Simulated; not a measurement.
# Charge state +1 of O_i (6-fold void) in HfO2 (P2_1/c), part 2 of 2

How does the lattice of HfO2 (P2_1/c) respond to O_i (6-fold void) at charge +1, and which states lie at the filling edge? The model is a cell of 96 host atoms with 1 O put in.

Plane-wave PAW DFT, r2SCAN; relaxation and single points of a defect supercell at fixed charge in a uniform background.

So far: Starting point; Relaxing the atoms, r2SCAN.

## Step 2: Relaxing the atoms, r2SCAN (continued)

Level of this step: plane-wave PAW DFT, r2SCAN; relaxation of all atoms of a defect supercell at fixed charge in a uniform background; PAW set soft_1.

Relaxation path:

| step | energy less that of the first step (eV) | largest force component (eV/Å) |
| --- | --- | --- |
| 1 | 0.0000 | 2.6434 |
| 2 | -2.1023 | 1.2123 |
| 3 | -3.1806 | 1.9814 |
| 4 | -3.8240 | 1.4534 |
| 5 | -4.3197 | 1.2932 |
| 6 | -3.9915 | 5.6878 |
| 7 | -4.5714 | 0.6893 |
| 8 | -4.6894 | 0.3508 |
| 9 | -4.6577 | 0.6114 |
| 10 | -4.7121 | 0.0820 |
| 11 | -4.7165 | 0.0954 |
| 12 | -4.7348 | 0.1293 |
| 13 | -4.7482 | 0.1367 |
| 14 | -4.7748 | 0.3556 |
| 15 | -4.7928 | 0.1985 |
| 16 | -4.7789 | 0.3133 |
| 17 | -4.8045 | 0.0688 |
| 18 | -4.8053 | 0.0578 |
| 19 | -4.8057 | 0.0358 |
| 20 | -4.8061 | 0.0198 |
| 21 | -4.8061 | 0.0200 |
| 22 | -4.8064 | 0.0036 |

Relaxation steps 6, 9, 16 were tried and not accepted.

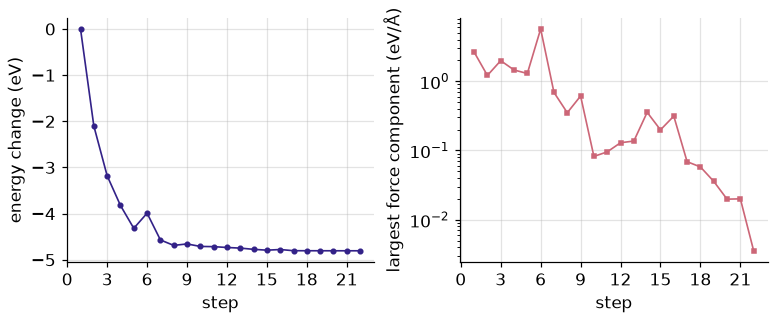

Energy and largest force along the relaxation.

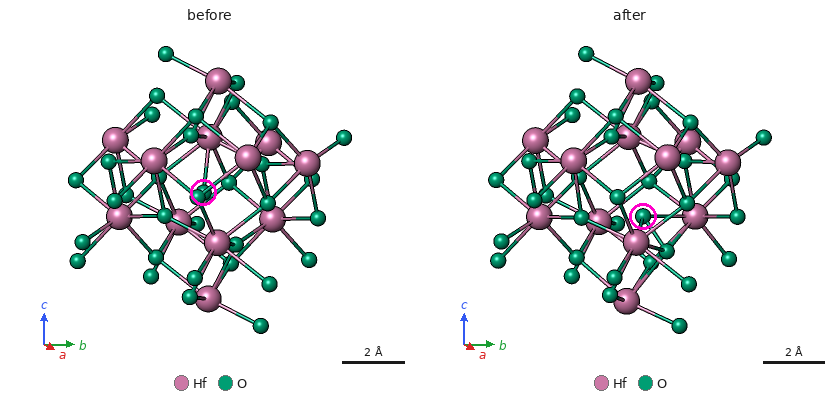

Before and after: the atoms that start within 5 Å of the centre. O97, which moves most, is ringed if it is among them.

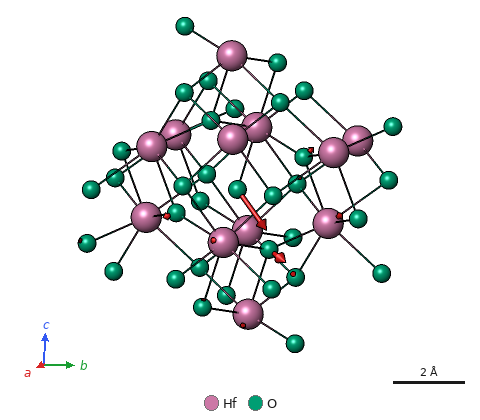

Displacements in the relaxation from the typed sites near the centre, exaggerated, the mean shift taken out; the longest in the cell stands for 1.00 Å.

The atoms that moved most (Å, from the sites as typed, ahead of the random displacement, the mean shift of all atoms taken out):

| atom | dx | dy | dz | length |
| --- | --- | --- | --- | --- |
| O97 | 0.298 | 0.611 | -0.733 | 1.000 |
| O11 | 0.255 | 0.313 | -0.185 | 0.444 |
| O60 | 0.096 | -0.142 | -0.054 | 0.180 |
| Hf2 | -0.110 | 0.112 | 0.081 | 0.177 |
| O22 | -0.057 | 0.097 | 0.104 | 0.153 |
| Hf49 | 0.097 | -0.071 | 0.021 | 0.122 |
| Hf3 | -0.047 | -0.044 | -0.093 | 0.113 |
| O8 | 0.087 | -0.015 | 0.041 | 0.098 |

The largest force component ends at 0.0036 eV/Å, within the tolerance of 0.02 eV/Å. The energy fell by 4.81 eV, counted from the randomly displaced start.

Neighbours of O97 at the end:

| atom | distance (Å) |
| --- | --- |
| O11 | 1.402 |
| Hf2 | 2.263 |
| O22 | 2.289 |
| Hf49 | 2.312 |
| O60 | 2.508 |
| O5 | 2.766 |
| O8 | 2.768 |
| O19 | 2.804 |
| Hf15 | 2.817 |
| O6 | 2.825 |

Among the atoms that came to bonding distance: O11–O97 1.40 Å (from 2.00).

## Step 3: Single point on the relaxed structure

The relaxed structure is kept and the sampling changed to a 2×2×2 shifted mesh. This run also reports how far each state near the gap is spread, and the spin density at the nuclei.

The sampling is now a 2×2×2 shifted mesh.

qp1_M1.point/input.yaml reads:

```yaml
crystal:
  checkpoint: "../qp1_M1.relax.run"
  host: checkpoint
total_charge: 1
basis:
  ecutwfc: 500
  xc_grid: 2
hamiltonian:
  xc: r2scan
  pseudopotentials: { kind: paw, paw: { folder: soft_1 } }
kpoints:
  mp_grid: { grid: [2, 2, 2], shift: [0.5, 0.5, 0.5] }
magnetization:
  spin_polarized: true
  initial_magnetization: 1
  spin_locking: { lock_magnetization: hard }
scf:
  occupations: { method: fermi_dirac, width: 0.01 }
  max_iter: 100
output:
  forces: true
  eigenvalues: true
  charged_corrections:
    epsilon: [[5.04, 0.0, 0.14], [0.0, 5.07, 0.0], [0.14, 0.0, 4.75]]
    static_epsilon: [[20.65, 0.0, 1.35], [0.0, 18.84, 0.0], [1.35, 0.0, 15.26]]
    defect_position: [0.434648, 0.235182, 0.483403]
  eigenstates: { localisation: true }
  populations: true
  efg: {}
checkpoint:
  read: "../qp1_M1.relax.run"
  write: "../qp1_M1.point.run"
  compress: false
  write_wavefunctions: false
  write_every: 100000
```

Started as:

```console
> dft run input.yaml --threads 5 --pin off --max-ram 37683MiB --backend cuda --events-out ev --progress --plain --runs-dir out
```

Numbers of over 12 decimals in the logs are rounded to 6 here.

The log of the run:

```text
[...]
crystal.checkpoint: the structure is that of <dir>, a `relax` run, at its step 22: its result, under r2scan at a charge of 1 e; 97 atoms read, 0 with a starting moment; crystal.structure_sha256 for this input is
Hf: output.efg is read without spin–orbit coupling, which moves field gradients at and beside such atoms by some per cent and up to a factor of two; PAW files take it under magnetization.noncollinear and magnetization.spin_orbit
[...]
concurrent solve slots: 4 of 5 are kept, ahead of what memory takes: no pass of the eigensolver takes more rounds on 4
[...]
GPU FFT provider: cuFFT
GPU libraries: cuBLAS 13.8.2, cuFFT 12.4.0, cuSOLVER 12.3.4
Crystal: 97 atoms, lattice volume = 1107.655 Å³
Basis set: ecut = 500 eV, 28081 PW (Γ), exchange–correlation on 150×160×160 points (8 copies of the dense FFT grid, shifted against one another)
Bands: 734, of which v1, the nominal top of the filled ones, is band 611 counted from 1 (610 counted from 0)
Symmetry: 1 space group operations
[...]
k-points: 4 of 8 (time reversal used)
[...]
Stability of the state it starts from, as read at its close in the collinear treatment: not read, because the mixer in use, unlike msr1, does not test its closes by its own steps (another_mixer); its run was given moments
Starting moments: Σ|m| = 1 μB on 97 of 97 sites; this step starts from the density that it was given
[...]
GPU buffer pool allocated for 480000 grid points (all kernels)
[...]
SCF iter   7: F=-540646.401134 eV  HF=-540646.401134 eV  |F-HF|=2.10e-9  |Δ(HF+E_count)|=   4.54e-9  Δρ=1.07e-6 (↑1.01e-6 ↓1.07e-6)  dr2=2.91e-8  dr2_τ=5.41e-10  dr2_m=7.03e-10  M=1.000 μB ∫|m|=1.185 μB  ethr=8.19e-12  ⟨swp⟩=3.0  Hψ=15664  notcnv=0
SCF 1 converged in 7 iterations: F = -540646.401134 eV  dr2 = 2.91e-8
[...]
some or all of what a close reads of its open shells is tried by no SCF: some or all of their fillings by name were not asked, since the model of its bands would take too long in so large a cell. [...]
this state was not tested for a lower state beside it, because the mixer in use, unlike msr1, does not test its closes by its own steps (another_mixer; see scf.mixing.algorithm and scf.lower_state_search)
SCF converged after 7 iterations
Magnetization: 1.0000 μB (611.0000 up, 610.0000 down)
Absolute magnetization: 1.1862 μB (∫|ρ↑−ρ↓|, with the PAW one-centre terms)
[...]
Per-site moments (μB) at R_I (Å): [(-0.000159045, 0.844309), (-0.00492508, 0.847078), (0.00102644, 0.842926), [... 94 left out ...]
Free energy (F): -540646.401134 eV
[...]
Internal energy: -540646.401134 eV  (E = F + TS)
E sigma→0 (E₀):  -540646.401134 eV
Fermi energy:    13.032933 (↑ 14.997282, ↓ 13.029619) eV
[...]
--- Forces (eV/Å), atoms counted from 1 ---
  atom   1  Hf     0.00377493    -0.00263959    -0.00066940
  atom   2  Hf    -0.00290165    -0.00077177     0.00058980
  [... 2 atoms left out ...]
  atom   5  O      0.00029442     0.00639068    -0.00334542
  [... 5 atoms left out ...]
  atom  11  O     -0.00443791    -0.00157386     0.00739022
  [... 3 atoms left out ...]
  atom  15  Hf     0.00070253     0.00271440     0.00416286
  [... 3 atoms left out ...]
  atom  19  O      0.00062087    -0.00240179     0.00170494
  [... 2 atoms left out ...]
  atom  22  O     -0.00002310    -0.00648572    -0.00148045
  [... 26 atoms left out ...]
  atom  49  Hf     0.00201791    -0.00295511    -0.00013494
  [... 10 atoms left out ...]
  atom  60  O      0.00172163     0.00669670     0.00251311
  [... 8 atoms left out ...]
  atom  69  O      0.00260361     0.00236556    -0.00297774
  [... 27 atoms left out ...]
  atom  97  O      0.00181211    -0.00018350    -0.00667820
  max |Σ_I F_I| component: 4.07e-3 eV/Å
--- PAW observables at the nuclei: V_zz in 10²¹ V/m², potentials from the cell's mean, atoms counted from 1 ---
  [... 2 lines on atoms farther from the defect left out ...]
  atom   2  Hf V_zz =   +16.439410   η = 0.5845   by run symmetry: allowed
            electrostatic potential = -14184.877486 V   contact ρ = 8672064.985253 e/Å³   contact ρ_s (e/Å³): all electrons -0.505169, valence -0.472678
  [... 4 lines on atoms farther from the defect left out ...]
  atom   5  O  V_zz =    +0.653524   η = 0.7220   by run symmetry: allowed
[...]
atom  11  O  V_zz =   +25.890197   η = 0.2849   by run symmetry: allowed
[...]
atom  15  Hf V_zz =   +16.484926   η = 0.2420   by run symmetry: allowed
[...]
atom  19  O  V_zz =    +1.285176   η = 0.5766   by run symmetry: allowed
[...]
atom  22  O  V_zz =    +5.715829   η = 0.3516   by run symmetry: allowed
[...]
atom  49  Hf V_zz =   +17.612406   η = 0.5594   by run symmetry: allowed
[...]
atom  60  O  V_zz =    -1.760490   η = 0.9539   by run symmetry: allowed
[...]
atom  69  O  V_zz =    -1.310633   η = 0.9083   by run symmetry: allowed
[...]
atom  97  O  V_zz =   +23.958440   η = 0.6446   by run symmetry: allowed
[...]
F Makov-Payne    = n/a  (the rows are of the electrons' constant alone; dft place-levels tells what screens the charge)
[...]
--- Band table (eV; the first three rows and the last of 8) ---
[...]
[... further k-points left out ...]
--- Löwdin populations: 97 sites ---
  site symbol       q [e]    m [muB]
     0     Hf     24.4834    -0.0010
     1     Hf     24.5039    -0.0223
  [... 2 atoms left out ...]
     4      O      6.7206    -0.0010
  [... 5 atoms left out ...]
    10      O      6.2559     0.1748
  [... 3 atoms left out ...]
    14     Hf     24.4843    -0.0098
  [... 3 atoms left out ...]
    18      O      6.7189     0.0015
  [... 2 atoms left out ...]
    21      O      6.6014     0.2984
  [... 26 atoms left out ...]
    48     Hf     24.5111    -0.0107
  [... 10 atoms left out ...]
    59      O      6.6699     0.0300
  [... 8 atoms left out ...]
    68      O      6.6832     0.0018
  [... 27 atoms left out ...]
    96      O      6.2115     0.4264
  spilling = 0.002679 (of n_electrons = 1221.000000)
```

Run time: 51 s. Hardware: 1 × NVIDIA H100 80GB HBM3 with 5 threads of AMD EPYC 7R13 (Zen 3), shared host; peak memory 5.3 GiB; 3.5 min of CPU time.

Under r2SCAN at a 2×2×2 shifted mesh the largest force component on this structure is 0.01 eV/Å.

From eigenstates.tsv, first k-point; energies on the run's zero. The participation number counts the atoms that a state is spread over, of 97; bands count from 0.

| spin | band | energy (eV) | occupation | participation | largest share on | share |
| --- | --- | --- | --- | --- | --- | --- |
| down | 604 | 12.230 | 1.00 | 38.7 | O81 | 0.05 |
| down | 605 | 12.273 | 1.00 | 48.6 | O60 | 0.07 |
| down | 606 | 12.335 | 1.00 | 42.0 | O12 | 0.05 |
| down | 607 | 12.400 | 1.00 | 28.0 | O60 | 0.12 |
| down | 608 | 12.520 | 1.00 | 21.5 | O57 | 0.08 |
| down | 609 | 12.588 | 1.00 | 21.6 | O12 | 0.06 |
| down | 610 | 13.469 | 0.00 | 4.4 | O97 | 0.37 |
| down | 611 | 17.473 | 0.00 | 68.4 | Hf64 | 0.03 |
| down | 612 | 17.546 | 0.00 | 66.1 | Hf25 | 0.03 |
| down | 613 | 17.656 | 0.00 | 62.6 | Hf49 | 0.04 |
| down | 614 | 17.721 | 0.00 | 39.7 | Hf15 | 0.07 |
| up | 605 | 12.241 | 1.00 | 39.8 | O60 | 0.06 |
| up | 606 | 12.290 | 1.00 | 25.4 | O60 | 0.12 |
| up | 607 | 12.318 | 1.00 | 50.9 | O35 | 0.05 |
| up | 608 | 12.362 | 1.00 | 40.9 | O60 | 0.05 |
| up | 609 | 12.539 | 1.00 | 22.8 | O57 | 0.07 |
| up | 610 | 12.589 | 1.00 | 23.6 | O24 | 0.06 |
| up | 611 | 17.461 | 0.00 | 62.1 | Hf15 | 0.04 |
| up | 612 | 17.544 | 0.00 | 65.9 | Hf25 | 0.03 |
| up | 613 | 17.594 | 0.00 | 15.9 | O11 | 0.15 |
| up | 614 | 17.675 | 0.00 | 57.4 | Hf49 | 0.05 |
| up | 615 | 17.794 | 0.00 | 53.2 | Hf3 | 0.05 |

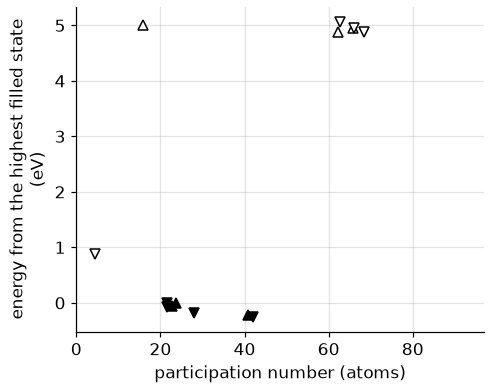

States next to the filling edge at the first k-point: energy against spread. Filled marks are occupied, open marks empty; triangles up and down are the spins.

Under r2SCAN at the first k-point of a 2×2×2 shifted mesh, the highest filled state is spin up, spread over 24 of 97 atoms, and the lowest empty one, 0.88 eV above it, is spin down, spread over 4 of 97 atoms.

Löwdin populations of the atoms near the centre, and their excess over far atoms of the same element, which can also hold differences between inequivalent host sites (the log counts sites from 0):

| atom | distance from the centre (Å) | electrons | excess |
| --- | --- | --- | --- |
| O97 | 1.00 | 6.211 | -0.483 |
| O19 | 2.03 | 6.719 | 0.025 |
| Hf15 | 2.05 | 24.484 | 0.002 |
| O69 | 2.17 | 6.683 | -0.011 |
| O60 | 2.22 | 6.670 | -0.024 |
| O22 | 2.26 | 6.601 | -0.093 |
| O11 | 2.40 | 6.256 | -0.438 |
| O5 | 2.64 | 6.721 | 0.027 |

The largest moments in the atoms' spheres: O97 0.31, O22 0.27, O11 0.13, O84 0.04, O93 0.03, O60 0.03 μB.

Contact couplings A = (2/3) μ0 ge μB gN μN ρs / (2S h), for each element's most abundant magnetic isotope:

| atom | isotope | distance from the centre (Å) | contact spin density (e/Å³) | A (MHz) |
| --- | --- | --- | --- | --- |
| O97 | 17O | 1.00 | 0.510 | -45.8 |
| O22 | 17O | 2.26 | 0.378 | -33.9 |
| O11 | 17O | 2.40 | 0.254 | -22.9 |
| Hf2 | 177Hf | 2.86 | -0.505 | -13.6 |
| Hf88 | 177Hf | 3.76 | -0.333 | -9.0 |
| O84 | 17O | 3.81 | 0.0774 | -7.0 |
| Hf15 | 177Hf | 2.05 | -0.243 | -6.5 |
| Hf49 | 177Hf | 2.75 | -0.193 | -5.2 |
| O93 | 17O | 4.94 | 0.0391 | -3.5 |
| O60 | 17O | 2.22 | 0.0384 | -3.5 |

From the caveats of place-levels on the r2SCAN run of this state at a 2×2×2 shifted mesh, each cut to its opening words:

- charge +1 (1 μB): its displacements don't fall off away from the defect: farther atoms stand 0.015 Å off the host's places
- charge +1 (1 μB): flagged: stability check not made

## Step 4: Summary of results

```yaml
charge: +1
total_moment: 1.00 μB, locked in the input
energy_gained_in_the_first_finished_relaxation_of_this_state_as_set_up: 4.81 eV, from the start as set up
largest_displacement_from_the_places_given_at_the_start: 1.00 Å
neighbours_of_o97: O 1.40, Hf 2.26, O 2.29, Hf 2.31, O 2.51, O 2.77, O 2.77, O 2.80, Hf 2.82, O 2.83 Å
correction_by_place_levels_image_charge_and_alignment_r2scan: 0.18 eV
highest_filled_state_at_the_first_k_point: spin up, spread over 24 of 97 atoms
lowest_empty_state_at_the_first_k_point: 0.88 eV above it, spin down, spread over 4 of 97 atoms
largest_moment_in_an_atom_s_sphere: 0.31 μB on O97
largest_contact_hyperfine_coupling: -46 MHz (17O, O97)
```

**Reading.** At charge +1 the cell relaxes by 4.81 eV from its start (a figure that depends in part on that start) in its first finished relaxation; after the last one (r2SCAN) atoms stand up to 1.00 Å from the places given at the start; at the first k-point the highest filled state is spread over 24 of 97 atoms and the lowest empty one lies 0.88 eV above it. place-levels (r2SCAN) holds charge +1 at 1 μB, and puts (+1/0) at 0.27 eV above the valence top, with a gap of 4.60 eV. The energy fell by 4.806 eV from the randomly displaced start; against the sites as typed, O97 ends farthest off, by 1.00 Å, once the mean shift is taken out. O97 ends 1.00 Å from where it was put, so the defect's name tells the start alone. Against a neutral run at the same places, place-levels reads the difference in charge as narrow (1.19 Å where it is widest against the cell, wide from 1.81 Å); the carrier so read can be that of either run. Keep in mind: r2SCAN makes the gap too small and tends to spread out bound carriers; spin–orbit coupling, which can matter with heavy atoms, is left out.

[Logs are printed without paths, hosts, clocks, repeated set-up lines and the standing remarks that a program may print on its own settings, such as how far it seeks lower states.]

[Hosts, paths, dates, database ids (printed as entryN), source tags and the programs' standing remarks are cut or masked in the printed files.]

[A defect's name tells the site on which it was built; relaxed atoms can leave that site.]

[For some hosts the program warned that the k-mesh of the response run may be too coarse for force constants and the static dielectric constant; such warnings are not shown here.]
